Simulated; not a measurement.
**Cu₃Sn: 5 runs along one coordinate**

System: Cu₃Sn (Immm, 4 atoms in the cell).
Method: DFT PBE, scalar-relativistic, plane waves, PAW, PAW set soft_1, no spin polarisation.

The 5 runs differ only in the geometry, by a strain of the cell at fixed fractional positions. Against run 3, the strain is εzz = η. The structure derives from a Materials Project entry.

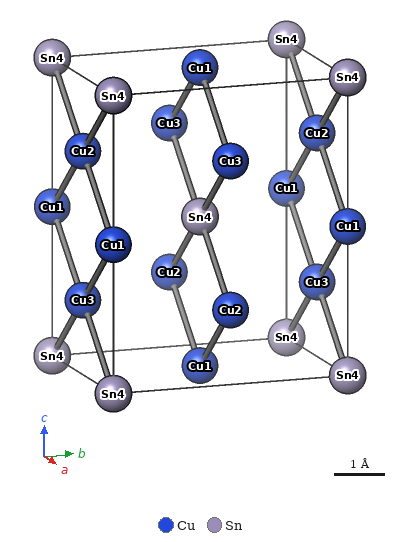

Figure 1. The structure of run 3 (ball-and-stick view of the cell 2 times as large as that of the calculation, set on its symmetry axes, seen slightly off an axis; atoms are numbered from 1 in the order of the input). An atom can appear more than once, as a periodic image.

### Input of run 3
```yaml
crystal:
  lattice:
    - [-0.462331955, 3.0822130336, 3.0822130336]
    - [3.0822130336, -0.462331955, 3.0822130336]
    - [2.6198810786, 2.6198810786, 0.0]
  atoms:
    - { symbol: Cu, position: [0.5, 0.5, 0.5] }
    - { symbol: Cu, position: [0.75, 0.75, 0.75] }
    - { symbol: Cu, position: [0.25, 0.25, 0.25] }
    - { symbol: Sn, position: [0.0, 0.0, 0.0] }
basis:
  ecutwfc: 520.0
kpoints:
  mp_grid: { grid: [12, 12, 12] }
hamiltonian:
  xc: pbe
  pseudopotentials: { kind: paw, paw: { folder: soft_1 } }
scf:
  occupations: { method: gaussian, width: 0.15 }
output:
  forces: true
  stress: true
  eigenvalues: true
```

Command:
```bash
dft run input.yaml --threads 2 --pin off --max-ram 4096MiB --backend cpu --events-out ev --progress --plain --runs-dir out
```

Run 2 differs from it as follows:
```diff
-    - [-0.462331955, 3.0822130336, 3.0822130336]
-    - [3.0822130336, -0.462331955, 3.0822130336]
+    - [-0.462331955, 3.0822130336, 2.9690958153]
+    - [3.0822130336, -0.462331955, 2.9690958153]
```

### Results, with one run withheld

```csv
run,strain parameter η (%),"free energy per atom, from the lowest run given (meV)",pressure (GPa)
1,−11.0000,334.72,40.26
2,−3.6700,?,?
3,0.0000,75.74,13.77
4,3.6700,35.91,8.06
5,11.0000,0.00,−0.39
```

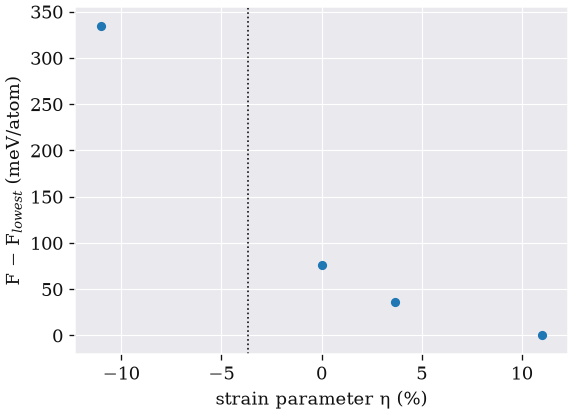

Figure 2. Free energy per atom of the runs given; the dotted line marks run 2.

Estimate the energy of run 2 from the others.

A quadratic polynomial in the coordinate, fitted to the 4 runs given, misses them by at most 3.14 meV per atom. With x = η − 0.9175, it reads F = 65.232 − 13.817 x + 0.73559 x² (meV per atom). At run 2 it gives 144.10 meV per atom, and the run itself gives 134.69. The fit has its minimum at η = 10.3093 %. The fit misses that run by 9.41 meV per atom.

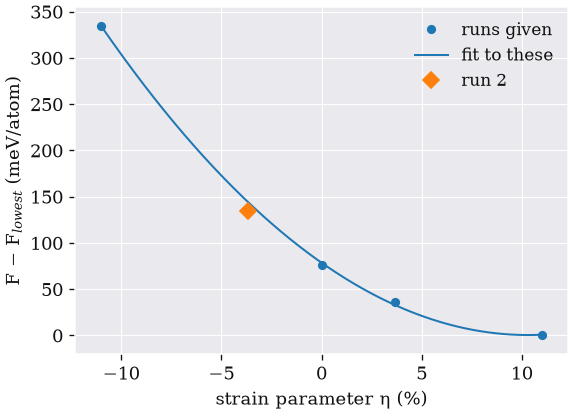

Figure 3. The fit and the withheld run.

### Output, shortened to warnings, some set-up lines, iterations and results (run 2)
```
Basis set: ecut = 520 eV, 1453 PW (Γ), exchange–correlation on 72×72×60 points (8 copies of the dense FFT grid, shifted against one another)
Symmetry: 8 space group operations
k-points: 280 of 1728
Initial density: superposition of atomic densities (chi_scale 0.1, normalization cell, long waves kept (reshape's long-wave potential 0.00 eV rms))
[...]
SCF iter   1: F=—  HF=-25900.924214 eV  |F-HF|=—  |Δ(HF+E_count)|=         —  Δρ=2.14e-1  dr2=1.60e1  ethr=3.10e-3  ⟨swp⟩=6.7  Hψ=44960  notcnv=0  defer=34
SCF iter   2: F=—  HF=-25898.783914 eV  |F-HF|=—  |Δ(HF+E_count)|=    2.14e0  Δρ=5.68e-2  dr2=1.54e0  ethr=3.10e-3  ⟨swp⟩=2.0  Hψ=24957  notcnv=0  defer=499
SCF iter   3: F=—  HF=-25898.392651 eV  |F-HF|=—  |Δ(HF+E_count)|=   3.91e-1  Δρ=3.91e-2  dr2=7.44e-1  ethr=2.16e-3  ⟨swp⟩=2.0  Hψ=15640  notcnv=0  defer=511
SCF iter   4: F=—  HF=-25898.266032 eV  |F-HF|=—  |Δ(HF+E_count)|=   1.27e-1  Δρ=8.03e-3  dr2=3.56e-2  ethr=1.05e-3  ⟨swp⟩=2.0  Hψ=17126  notcnv=0  defer=511
SCF iter   5: F=—  HF=-25898.295916 eV  |F-HF|=—  |Δ(HF+E_count)|=   2.99e-2  Δρ=5.44e-3  dr2=8.84e-3  ethr=5.01e-5  ⟨swp⟩=2.2  Hψ=22188  notcnv=0  defer=510
SCF iter   6: F=—  HF=-25898.293289 eV  |F-HF|=—  |Δ(HF+E_count)|=   2.63e-3  Δρ=1.18e-3  dr2=4.48e-4  ethr=1.25e-5  ⟨swp⟩=2.0  Hψ=20921  notcnv=0  defer=511
SCF iter   7: F=—  HF=-25898.294129 eV  |F-HF|=—  |Δ(HF+E_count)|=   8.40e-4  Δρ=4.06e-4  dr2=7.16e-5  ethr=6.31e-7  ⟨swp⟩=2.0  Hψ=21474  notcnv=0  defer=511
SCF iter   8: F=—  HF=-25898.294143 eV  |F-HF|=—  |Δ(HF+E_count)|=   1.38e-5  Δρ=7.95e-5  dr2=4.79e-6  ethr=1.01e-7  ⟨swp⟩=2.5  Hψ=16856  notcnv=0  defer=511
SCF iter   9: F=—  HF=-25898.294142 eV  |F-HF|=—  |Δ(HF+E_count)|=   4.11e-7  Δρ=2.33e-5  dr2=2.78e-7  ethr=6.74e-9  ⟨swp⟩=2.0  Hψ=17898  notcnv=0  defer=511
SCF iter  10: F=-25898.294142 eV  HF=-25898.294142 eV  |F-HF|=3.95e-8  |Δ(HF+E_count)|=   1.04e-7  Δρ=7.26e-6  dr2=4.09e-8  ethr=1.41e-10  ⟨swp⟩=9.7  Hψ=53788  notcnv=0
SCF 1 converged in 10 iterations: F = -25898.294142 eV  dr2 = 4.09e-8
SCF converged after 10 iterations
Free energy (F): -25898.294142 eV
Harris-Foulkes:  -25898.294142 eV  (|F-HF|=3.95e-8)
Internal energy: -25898.281336 eV  (E = F + TS)
E sigma→0 (E₀):  -25898.287739 eV
Entropy (-TS):   -0.012806 eV (-3.202 meV/atom)
Fermi energy:    16.571956 eV
--- Per-component energies (eV) ---
  E_band       = -1127.665421
  E_kinetic    = 961.554918
  E_local      = -15259.127791  (includes V_loc(G=0)·N_el)
  E_nonlocal   = 2826.890456
  E_hartree    = 6630.419931
  E_xc         = -335.165430
  E_vxc        = -350.798158  (∫ρ·V_xc dr)
  E_paw        = -9824.806759  (= ΣΔE_a)
  E_vpaw       = -2567.033339  (= ΣTr[D̂ρ^β])
  E_aug_tail   = 0.001160  (compensation charges beyond the density's cutoff)
  E_ewald      = -10898.047821
  E_smearing   = -0.012806  (= −TS)
  E_closure    = 0.000000  (closes the sum)
  Σ components = -25898.294142   (vs F -25898.294142, Δ=0.00e0)
--- Forces (eV/Å), atoms counted from 1 ---
  atom   1  Cu     0.00000000     0.00000000     0.00000000
  atom   2  Cu     0.00000000     0.00000000    -1.35527451
  atom   3  Cu    -0.00000000    -0.00000000     1.35527451
  atom   4  Sn     0.00000000     0.00000000    -0.00000000
  max |Σ_I F_I| component: 2.22e-16 eV/Å
--- Stress (GPa, compression-positive) ---
       20.477582      21.590405      -0.000000
       21.590405      20.477582      -0.000000
       -0.000000      -0.000000      21.433749
  P = ⅓ Tr σ = 20.7963 GPa (207.963 kbar)
```

Timing: 5 timed runs behind this (PBE single point; inputs of 4 atoms) took 12 to 22 s of wall time each (median 15 s), on 2 threads of Intel Xeon 6975P-C (Granite Rapids). The hosts were shared with other jobs. The program was a development build.
